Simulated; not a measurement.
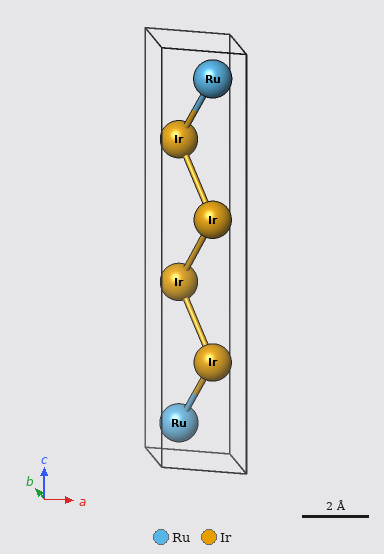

Ball-and-stick drawing of the structure, looking slightly off an axis. The edges of the conventional unit cell are marked. Cell: a = 2.74 Å, b = 2.74 Å, c = 13.17 Å, α = 90.00°, β = 90.00°, γ = 120.00°.

The starting point was a structure type filled with these elements by a generator (whether the compound takes this form wasn't checked). Earlier steps of the study, as a rule a relaxation of our own, may have changed the cell and positions, so they can lie some per cent off the listed ones. A calculation with the program used it as input.

> Caption:

Formula: Ir2Ru. The atoms follow space group P-3m1 (No. 164); the Bravais lattice is primitive hexagonal. The cell holds 6 atoms (4 Ir, 2 Ru), Z = 2. About every Ru there are nine Ru and three Ir in an anticuboctahedral arrangement (about 2.6 to 2.7 Å to Ru, 2.7 Å to Ir). Ir takes two kinds of site: 2d with nine Ir and three Ru in an anticuboctahedral arrangement (about 2.7 Å to Ir, 2.7 Å to Ru); 2d with twelve Ir in an anticuboctahedral arrangement at about 2.7 Å. The bonds build a three-dimensional framework.

Electronic-structure method: DFT PBE, scalar-relativistic, plane waves, PAW. Parameters: plane waves up to 420 eV, Brillouin-zone sampling on an 18×18×4 mesh, Gaussian smearing of 0.1 eV, no spin polarisation.

> Predict the gap.

A metal: bands cross the Fermi level.

> List the Bader charges.

Ir -0.11 to -0.01 e; Ru +0.12 e.

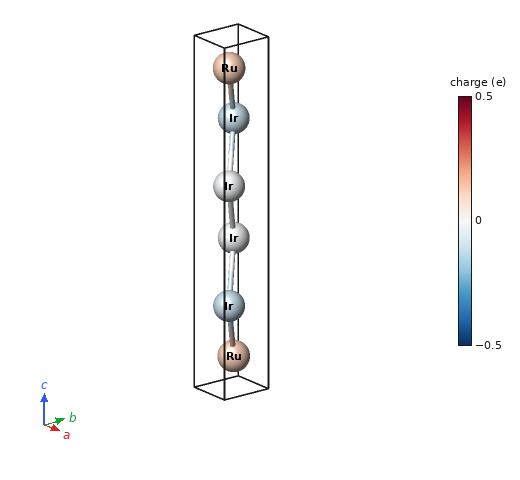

The atoms coloured by those charges. The run's cell of 6 atoms is drawn.

> Does the calculation find this structure at rest?

Yes. All forces vanish to within 0.01 eV/Å. The pressure is 0.0 GPa, close to zero.

The PBE single point behind this (6 atoms in its input) took 5 min (wall time) on one thread of Intel Xeon at 2.5 GHz (Skylake/Cascade Lake), with a peak memory of 1 GiB. Launch command: `dft run input.yaml --threads 1 --pin off --max-ram 2560MiB --backend cpu --events-out ev --progress --plain --runs-dir out`. The host was shared with other jobs. The program was a development build.
